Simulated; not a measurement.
**Al3Cu2: geometry relaxation (part 1 of 2)**

- system: Al3Cu2 (P-3m1, 5 atoms in the cell)
- method: DFT PBE, scalar-relativistic, plane waves, PAW, no spin polarisation

The structure derives from a Materials Project entry. It belongs to a series of runs on one base structure; here: relaxed at 6 GPa. Figures and captions count atoms from 1; the log counts them from 0 in places.

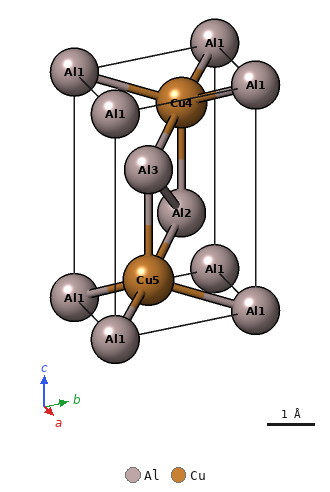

*The input geometry (ball-and-stick view of the cell of the calculation, seen slightly off an axis; atoms are numbered from 1 in the order of the input).*

### Input file
```yaml
crystal:
  lattice:
    - [4.1187191478, 0.0, 0.0]
    - [-2.0593595739, 3.566915413, 0.0]
    - [0.0, 0.0, 5.0154064168]
  atoms:
    - { symbol: Al, position: [0.0, 0.0, 0.0] }
    - { symbol: Al, position: [0.3333333333, 0.6666666667, 0.3517661649] }
    - { symbol: Al, position: [0.6666666667, 0.3333333333, 0.6482338351] }
    - { symbol: Cu, position: [0.3333333333, 0.6666666667, 0.8410814641] }
    - { symbol: Cu, position: [0.6666666667, 0.3333333333, 0.1589185359] }
basis:
  ecutwfc: 420
kpoints:
  mp_grid: { grid: [12, 12, 8] }
hamiltonian:
  xc: pbe
scf:
  occupations: { method: fermi_dirac, width: 0.15 }
output:
  forces: true
  stress: true
  eigenvalues: true
relax:
  adjacent_minimum: "off"
  f_tol: 0.001
  max_steps: 60
  cell: { stress_tol: 0.02, p_target: 6.0 }
```

Machine: 2 threads of Arm Neoverse V1, 24 GiB of memory available, shared host.

Launched with:
```bash
dft run input.yaml --threads 2 --pin off --max-ram 7168MiB --backend cpu --events-out ev --progress --plain --runs-dir out
```

### The program's output
```
band count auto-derived: 30 (N_el = 47.0; filled up to band 24; 29 by the electrons, moments and atoms)
Engine: dft, aarch64-unknown-linux-gnu
Pseudopotentials: kind: paw
Pseudopotential: Al, paw, valence charge 3, recommended cutoff 420 eV (normal), Al.paw
Pseudopotential: Cu, paw, valence charge 19, recommended cutoff 420 eV (normal), Cu.paw
Functional definition: PBE
  parameter kappa = 0.804
  parameter beta = 0.06672455060314922
  exchange = pbe_x(kappa = kappa, mu = beta*pi^2/3)
  correlation = pbe_c(beta = beta)
Crystal: 5 atoms, lattice volume = 73.682 Å³
Basis set: ecut = 420 eV, 1409 PW (Γ), exchange–correlation on 60×60×72 points (8 copies of the dense FFT grid, shifted against one another)
Bands: 30, of which v1, the nominal top of the filled ones, is band 24 counted from 1 (23 counted from 0)
Symmetry: 12 space group operations
Space group: P-3m1 (ITA 164), of the structure as read, at distance tolerance 4.2e-5 Å
k-points: 131 of 1152
Non-local potential: Al, projectors of the file, l = 0: 2, l = 1: 2, l = 2: 1
Non-local potential: Cu, projectors of the file, l = 0: 3, l = 1: 2, l = 2: 3, l = 3: 1
PAW form: soft (Blöchl's): semilocal exchange-correlation on the pseudo side does not see the compensation charge
PAW one-centre angular grid: Al, 110 points (default); XC on 64 Gauss nodes
PAW one-centre angular grid: Cu, 590 points (default); XC on 64 Gauss nodes
Initial density: superposition of atomic densities (neutral atoms: chi_scale 0, normalization atom), corrected by the library's trained network
Initial wavefunctions: pseudopotential atomic-orbital guess
Functional: x = pbe(κ = 0.804, μ = 0.2195149727645171), c = pbe(β = 0.06672455060314922)
SCF iter   1: F=—  HF=-14863.717085 eV  |F-HF|=—  |Δ(HF+E_count)|=         —  Δρ=2.11e-3  dr2=6.62e-3  ethr=1.77e-3  ⟨swp⟩=6.5  Hψ=17618  notcnv=0
preconditioner: auto → Kerker (q_TF=auto, 2.531 Å⁻¹)  [metal: Δε(μ)=0.022 eV  Ē_g=7.959 eV  σ=0.150 eV  W_gap=0.04  n_scr=22 (ndim 8)  ℏωp=24.1 eV  f_vac=0.001  D(μ)=1.31/eV (n_scr^D=8)]
SCF iter   2: F=—  HF=-14863.716451 eV  |F-HF|=—  |Δ(HF+E_count)|=   6.34e-4  Δρ=1.47e-3  dr2=3.73e-3  ethr=1.41e-5  ⟨swp⟩=1.8  Hψ=5304  notcnv=0
SCF iter   3: F=—  HF=-14863.715700 eV  |F-HF|=—  |Δ(HF+E_count)|=   7.51e-4  Δρ=7.28e-4  dr2=3.17e-4  ethr=7.94e-6  ⟨swp⟩=2.0  Hψ=5046  notcnv=0
SCF iter   4: F=—  HF=-14863.715706 eV  |F-HF|=—  |Δ(HF+E_count)|=   6.79e-6  Δρ=4.52e-4  dr2=1.31e-4  ethr=6.75e-7  ⟨swp⟩=2.0  Hψ=5848  notcnv=0
SCF iter   5: F=—  HF=-14863.715676 eV  |F-HF|=—  |Δ(HF+E_count)|=   3.00e-5  Δρ=1.46e-4  dr2=1.56e-5  ethr=2.79e-7  ⟨swp⟩=2.0  Hψ=5644  notcnv=0
SCF iter   6: F=—  HF=-14863.715674 eV  |F-HF|=—  |Δ(HF+E_count)|=   2.11e-6  Δρ=4.41e-5  dr2=1.81e-6  ethr=3.33e-8  ⟨swp⟩=2.3  Hψ=5703  notcnv=0
SCF iter   7: F=—  HF=-14863.715675 eV  |F-HF|=—  |Δ(HF+E_count)|=   1.04e-6  Δρ=3.33e-5  dr2=5.45e-7  ethr=3.86e-9  ⟨swp⟩=2.0  Hψ=5937  notcnv=0
SCF iter   8: F=-14863.715675 eV  HF=-14863.715675 eV  |F-HF|=5.10e-9  |Δ(HF+E_count)|=   6.89e-8  Δρ=3.00e-6  dr2=8.08e-9  ethr=2.13e-10  ⟨swp⟩=3.1  Hψ=14637  notcnv=0
SCF 1 converged in 8 iterations: F = -14863.715675 eV  dr2 = 8.08e-9
  greatest PAW one-centre occupation: 1.000 electrons in one spin orbital (limit 2), on the Cu atom at site 4 (counted from 0), in its partial waves of l = 0
relax step   1: F+E_penalty+E_count = -14863.71567516 eV  Δ(F+E_penalty+E_count) = +0.000e0 eV  max|allowed force component| = 3.687e-4 eV/Å  Δτ_max = 0.0000 Å  P = +1.997 GPa  Ω = 73.682 Å³  (8 SCF iters, dr2 threshold 1.00e-7 eV, accepted)
Crystal: 5 atoms, lattice volume = 71.835 Å³
Basis set: ecut = 420 eV, 1385 PW (Γ), exchange–correlation on 60×60×72 points (8 copies of the dense FFT grid, shifted against one another)
Initial density: handed on by an earlier stage of this run
Initial wavefunctions: those handed on with the density
iter 1 solved again at ethr=1.16e-4 eV; its pass at ethr=3.10e-3 eV (dr2=5.43e-2 eV) is discarded
SCF iter   1: F=—  HF=-14863.686118 eV  |F-HF|=—  |Δ(HF+E_count)|=         —  Δρ=1.00e-2  dr2=5.46e-2  ethr=1.16e-4  ⟨swp⟩=1.0  Hψ=19370  notcnv=0
preconditioner: auto → Kerker (q_TF=auto, 2.542 Å⁻¹)  [metal: Δε(μ)=0.018 eV  Ē_g=8.069 eV  σ=0.150 eV  W_gap=0.03  n_scr=22 (ndim 8)  ℏωp=24.4 eV  f_vac=0.000  D(μ)=1.24/eV (n_scr^D=2)]
SCF iter   2: F=—  HF=-14863.678118 eV  |F-HF|=—  |Δ(HF+E_count)|=   8.00e-3  Δρ=1.47e-3  dr2=2.00e-3  ethr=1.16e-4  ⟨swp⟩=2.0  Hψ=4877  notcnv=0
SCF iter   3: F=—  HF=-14863.676990 eV  |F-HF|=—  |Δ(HF+E_count)|=   1.13e-3  Δρ=1.38e-3  dr2=1.66e-3  ethr=4.26e-6  ⟨swp⟩=2.0  Hψ=5515  notcnv=0
SCF iter   4: F=—  HF=-14863.676710 eV  |F-HF|=—  |Δ(HF+E_count)|=   2.80e-4  Δρ=3.01e-4  dr2=4.10e-5  ethr=3.53e-6  ⟨swp⟩=2.4  Hψ=5530  notcnv=0
SCF iter   5: F=—  HF=-14863.676749 eV  |F-HF|=—  |Δ(HF+E_count)|=   3.93e-5  Δρ=4.38e-5  dr2=1.24e-6  ethr=8.71e-8  ⟨swp⟩=2.0  Hψ=6982  notcnv=0
SCF iter   6: F=-14863.676750 eV  HF=-14863.676750 eV  |F-HF|=7.33e-9  |Δ(HF+E_count)|=   4.30e-7  Δρ=1.66e-5  dr2=2.48e-7  ethr=1.06e-9  ⟨swp⟩=5.2  Hψ=16258  notcnv=0
SCF 2 converged in 6 iterations: F = -14863.676750 eV  dr2 = 2.48e-7
relax step   2: F+E_penalty+E_count = -14863.67674954 eV  Δ(F+E_penalty+E_count) = +3.893e-2 eV  max|allowed force component| = 9.575e-3 eV/Å  Δτ_max = 0.0025 Å  P = +4.958 GPa  Ω = 71.835 Å³  energy of the carried Pulay correction = +8.299e-4 eV  (6 SCF iters, dr2 threshold 5.00e-7 eV, accepted)
Crystal: 5 atoms, lattice volume = 71.209 Å³
iter 1 solved again at ethr=1.30e-5 eV; its pass at ethr=3.10e-3 eV (dr2=6.12e-3 eV) is discarded
SCF iter   1: F=—  HF=-14863.656727 eV  |F-HF|=—  |Δ(HF+E_count)|=         —  Δρ=3.46e-3  dr2=6.45e-3  ethr=1.30e-5  ⟨swp⟩=1.0  Hψ=15832  notcnv=0
preconditioner: auto → Kerker (q_TF=auto, 2.546 Å⁻¹)  [metal: Δε(μ)=0.024 eV  Ē_g=8.175 eV  σ=0.150 eV  W_gap=0.04  n_scr=22 (ndim 8)  ℏωp=24.5 eV  f_vac=0.000  D(μ)=1.22/eV (n_scr^D=2)]
SCF iter   2: F=—  HF=-14863.655757 eV  |F-HF|=—  |Δ(HF+E_count)|=   9.70e-4  Δρ=5.18e-4  dr2=2.41e-4  ethr=1.30e-5  ⟨swp⟩=2.1  Hψ=4957  notcnv=0
SCF iter   3: F=—  HF=-14863.655616 eV  |F-HF|=—  |Δ(HF+E_count)|=   1.41e-4  Δρ=4.79e-4  dr2=1.96e-4  ethr=5.14e-7  ⟨swp⟩=2.0  Hψ=5499  notcnv=0
SCF iter   4: F=—  HF=-14863.655583 eV  |F-HF|=—  |Δ(HF+E_count)|=   3.29e-5  Δρ=1.12e-4  dr2=4.99e-6  ethr=4.17e-7  ⟨swp⟩=2.4  Hψ=5525  notcnv=0
iter 5 did not close the SCF: its close was put off for the readings that it lacked (scf_convergence_deferred on its scf_iter line)
SCF iter   5: F=-14863.655589 eV  HF=-14863.655589 eV  |F-HF|=2.55e-8  |Δ(HF+E_count)|=   6.04e-6  Δρ=1.57e-5  dr2=2.39e-7  ethr=1.06e-8  ⟨swp⟩=2.0  Hψ=6976  notcnv=0
SCF iter   6: F=-14863.655589 eV  HF=-14863.655589 eV  |F-HF|=5.13e-10  |Δ(HF+E_count)|=   5.32e-8  Δρ=5.50e-6  dr2=3.89e-8  ethr=5.09e-10  ⟨swp⟩=2.1  Hψ=13423  notcnv=0
SCF 3 converged in 6 iterations: F = -14863.655589 eV  dr2 = 3.89e-8
relax step   3: F+E_penalty+E_count = -14863.65558894 eV  Δ(F+E_penalty+E_count) = +2.116e-2 eV  max|allowed force component| = 3.437e-3 eV/Å  Δτ_max = 0.0007 Å  P = +6.064 GPa  Ω = 71.209 Å³  energy of the carried Pulay correction = +1.117e-3 eV  (6 SCF iters, dr2 threshold 5.00e-7 eV, accepted)
Crystal: 5 atoms, lattice volume = 71.244 Å³
iter 1 solved again at ethr=4.19e-8 eV; its pass at ethr=3.10e-3 eV (dr2=1.97e-5 eV) is discarded
SCF iter   1: F=—  HF=-14863.656881 eV  |F-HF|=—  |Δ(HF+E_count)|=         —  Δρ=1.96e-4  dr2=2.06e-5  ethr=4.19e-8  ⟨swp⟩=1.1  Hψ=15612  notcnv=0
preconditioner: auto → Kerker (q_TF=auto, 2.546 Å⁻¹)  [metal: Δε(μ)=0.011 eV  Ē_g=8.199 eV  σ=0.150 eV  W_gap=0.02  n_scr=22 (ndim 8)  ℏωp=24.5 eV  f_vac=0.000  D(μ)=1.22/eV (n_scr^D=2)]
SCF iter   2: F=—  HF=-14863.656886 eV  |F-HF|=—  |Δ(HF+E_count)|=   5.13e-6  Δρ=3.68e-5  dr2=8.84e-7  ethr=4.19e-8  ⟨swp⟩=2.1  Hψ=5102  notcnv=0
SCF iter   3: F=—  HF=-14863.656877 eV  |F-HF|=—  |Δ(HF+E_count)|=   9.36e-6  Δρ=2.85e-5  dr2=6.50e-7  ethr=1.88e-9  ⟨swp⟩=2.0  Hψ=5545  notcnv=0
SCF iter   4: F=—  HF=-14863.656876 eV  |F-HF|=—  |Δ(HF+E_count)|=   1.15e-7  Δρ=6.62e-6  dr2=1.76e-8  ethr=1.38e-9  ⟨swp⟩=2.4  Hψ=5762  notcnv=0
iter 5 did not close the SCF: its close was put off for the readings that it lacked (scf_convergence_deferred on its scf_iter line)
SCF iter   5: F=-14863.656876 eV  HF=-14863.656876 eV  |F-HF|=1.73e-10  |Δ(HF+E_count)|=   1.53e-8  Δρ=9.90e-7  dr2=9.52e-10  ethr=3.74e-11  ⟨swp⟩=2.1  Hψ=6503  notcnv=0
SCF iter   6: F=-14863.656876 eV  HF=-14863.656876 eV  |F-HF|=8.91e-11  |Δ(HF+E_count)|=  1.13e-10  Δρ=3.36e-7  dr2=1.69e-10  ethr=2.03e-12  ⟨swp⟩=2.0  Hψ=11582  notcnv=0
SCF 4 converged in 6 iterations: F = -14863.656876 eV  dr2 = 1.69e-10
relax step   4: F+E_penalty+E_count = -14863.65687645 eV  Δ(F+E_penalty+E_count) = -1.288e-3 eV  max|allowed force component| = 2.216e-3 eV/Å  Δτ_max = 0.0003 Å  P = +6.001 GPa  Ω = 71.244 Å³  energy of the carried Pulay correction = +1.101e-3 eV  (6 SCF iters, dr2 threshold 1.44e-8 eV, accepted)
Crystal: 5 atoms, lattice volume = 71.246 Å³
iter 1 solved again at ethr=1.61e-9 eV; its pass at ethr=3.10e-3 eV (dr2=7.56e-7 eV) is discarded
SCF iter   1: F=—  HF=-14863.656950 eV  |F-HF|=—  |Δ(HF+E_count)|=         —  Δρ=4.24e-5  dr2=7.80e-7  ethr=1.61e-9  ⟨swp⟩=3.0  Hψ=19455  notcnv=0
preconditioner: auto → Kerker (q_TF=auto, 2.546 Å⁻¹)  [metal: Δε(μ)=0.012 eV  Ē_g=8.198 eV  σ=0.150 eV  W_gap=0.02  n_scr=22 (ndim 8)  ℏωp=24.5 eV  f_vac=0.000  D(μ)=1.22/eV (n_scr^D=2)]
SCF iter   2: F=—  HF=-14863.656950 eV  |F-HF|=—  |Δ(HF+E_count)|=   3.20e-7  Δρ=2.21e-5  dr2=2.15e-7  ethr=1.61e-9  ⟨swp⟩=2.0  Hψ=5901  notcnv=0
SCF iter   3: F=—  HF=-14863.656950 eV  |F-HF|=—  |Δ(HF+E_count)|=   8.41e-8  Δρ=8.77e-6  dr2=3.58e-8  ethr=4.56e-10  ⟨swp⟩=2.0  Hψ=6660  notcnv=0
SCF iter   4: F=—  HF=-14863.656950 eV  |F-HF|=—  |Δ(HF+E_count)|=   8.47e-9  Δρ=1.64e-6  dr2=1.37e-9  ethr=7.61e-11  ⟨swp⟩=2.1  Hψ=5741  notcnv=0
iter 5 did not close the SCF: its close was put off for the readings that it lacked (scf_convergence_deferred on its scf_iter line)
SCF iter   5: F=-14863.656950 eV  HF=-14863.656950 eV  |F-HF|=6.55e-11  |Δ(HF+E_count)|=  2.95e-10  Δρ=3.98e-7  dr2=1.44e-10  ethr=2.92e-12  ⟨swp⟩=2.4  Hψ=6471  notcnv=0
SCF iter   6: F=-14863.656950 eV  HF=-14863.656950 eV  |F-HF|=1.82e-12  |Δ(HF+E_count)|=  2.73e-11  Δρ=1.22e-7  dr2=1.03e-11  ethr=1.00e-12  ⟨swp⟩=3.0  Hψ=12882  notcnv=0
SCF 5 converged in 6 iterations: F = -14863.656950 eV  dr2 = 1.03e-11
relax step   5: F+E_penalty+E_count = -14863.65694982 eV  Δ(F+E_penalty+E_count) = -7.338e-5 eV  max|allowed force component| = 1.036e-3 eV/Å  Δτ_max = 0.0002 Å  P = +5.997 GPa  Ω = 71.246 Å³  energy of the carried Pulay correction = +1.100e-3 eV  (6 SCF iters, dr2 threshold 3.07e-10 eV, accepted)
iter 1 solved again at ethr=7.85e-10 eV; its pass at ethr=3.10e-3 eV (dr2=3.69e-7 eV) is discarded
SCF iter   1: F=—  HF=-14863.656876 eV  |F-HF|=—  |Δ(HF+E_count)|=         —  Δρ=3.07e-5  dr2=3.80e-7  ethr=7.85e-10  ⟨swp⟩=2.9  Hψ=18854  notcnv=0
preconditioner: auto → Kerker (q_TF=auto, 2.546 Å⁻¹)  [metal: Δε(μ)=0.011 eV  Ē_g=8.198 eV  σ=0.150 eV  W_gap=0.02  n_scr=22 (ndim 8)  ℏωp=24.5 eV  f_vac=0.000  D(μ)=1.22/eV (n_scr^D=2)]
SCF iter   2: F=—  HF=-14863.656877 eV  |F-HF|=—  |Δ(HF+E_count)|=   5.77e-7  Δρ=1.61e-5  dr2=1.03e-7  ethr=7.85e-10  ⟨swp⟩=2.0  Hψ=5948  notcnv=0
SCF iter   3: F=—  HF=-14863.656877 eV  |F-HF|=—  |Δ(HF+E_count)|=   4.13e-8  Δρ=6.59e-6  dr2=1.80e-8  ethr=2.20e-10  ⟨swp⟩=2.0  Hψ=6704  notcnv=0
SCF iter   4: F=—  HF=-14863.656877 eV  |F-HF|=—  |Δ(HF+E_count)|=   5.03e-9  Δρ=1.27e-6  dr2=8.96e-10  ethr=3.83e-11  ⟨swp⟩=2.3  Hψ=6337  notcnv=0
SCF iter   5: F=—  HF=-14863.656877 eV  |F-HF|=—  |Δ(HF+E_count)|=  1.26e-10  Δρ=3.75e-7  dr2=1.33e-10  ethr=1.91e-12  ⟨swp⟩=1.2  Hψ=4295  notcnv=0
SCF iter   6: F=-14863.656877 eV  HF=-14863.656877 eV  |F-HF|=1.27e-11  |Δ(HF+E_count)|=  2.91e-11  Δρ=9.34e-8  dr2=8.51e-12  ethr=1.00e-12  ⟨swp⟩=4.0  Hψ=12501  notcnv=0
SCF 6 converged in 6 iterations: F = -14863.656877 eV  dr2 = 8.51e-12
relax step   6: F+E_penalty+E_count = -14863.65687662 eV  Δ(F+E_penalty+E_count) = +7.320e-5 eV  max|allowed force component| = 4.652e-5 eV/Å  Δτ_max = 0.0002 Å  P = +6.000 GPa  Ω = 71.244 Å³  energy of the carried Pulay correction = +1.101e-3 eV  (6 SCF iters, dr2 threshold 6.71e-11 eV, accepted)
Initial wavefunctions: pseudopotential atomic-orbital guess (no wavefunctions were taken with the density)
iter 1 solved again at ethr=1.12e-7 eV; its pass at ethr=3.10e-3 eV (dr2=5.25e-5 eV) is discarded
SCF iter   1: F=—  HF=-14863.655841 eV  |F-HF|=—  |Δ(HF+E_count)|=         —  Δρ=5.02e-5  dr2=2.08e-7  ethr=1.12e-7  ⟨swp⟩=3.0  Hψ=27713  notcnv=0
SCF iter   2: F=—  HF=-14863.655843 eV  |F-HF|=—  |Δ(HF+E_count)|=   2.46e-6  Δρ=3.54e-5  dr2=4.44e-7  ethr=4.44e-10  ⟨swp⟩=2.0  Hψ=7098  notcnv=0
SCF iter   3: F=—  HF=-14863.655843 eV  |F-HF|=—  |Δ(HF+E_count)|=   1.51e-7  Δρ=1.15e-5  dr2=3.15e-8  ethr=4.44e-10  ⟨swp⟩=2.9  Hψ=6337  notcnv=0
SCF iter   4: F=—  HF=-14863.655843 eV  |F-HF|=—  |Δ(HF+E_count)|=   9.38e-9  Δρ=6.74e-7  dr2=4.13e-10  ethr=6.71e-11  ⟨swp⟩=2.0  Hψ=5954  notcnv=0
SCF iter   5: F=—  HF=-14863.655843 eV  |F-HF|=—  |Δ(HF+E_count)|=   1.30e-9  Δρ=3.20e-7  dr2=2.83e-11  ethr=1.00e-12  ⟨swp⟩=2.0  Hψ=7007  notcnv=0
SCF iter   6: F=-14863.655843 eV  HF=-14863.655843 eV  |F-HF|=1.27e-11  |Δ(HF+E_count)|=  2.55e-11  Δρ=6.83e-8  dr2=4.00e-12  ethr=1.00e-12  ⟨swp⟩=5.1  Hψ=15948  notcnv=0
SCF 7 converged in 6 iterations: F = -14863.655843 eV  dr2 = 4.00e-12
relax step   7: F+E_penalty+E_count = -14863.65584315 eV  Δ(F+E_penalty+E_count) = +1.033e-3 eV  max|allowed force component| = 1.532e-4 eV/Å  Δτ_max = 0.0000 Å  P = +5.992 GPa  Ω = 71.244 Å³  stress off target by 7.56e-3 GPa  SCF on the basis re-selected at this cell (its energy is not comparable with the rows above)  (6 SCF iters)
```

The PBE cell relaxation behind this (5 atoms in its input) needed 58 s (wall time) on 2 threads of Arm Neoverse V1. The machine was shared, so the time is rough. The program was a development build.
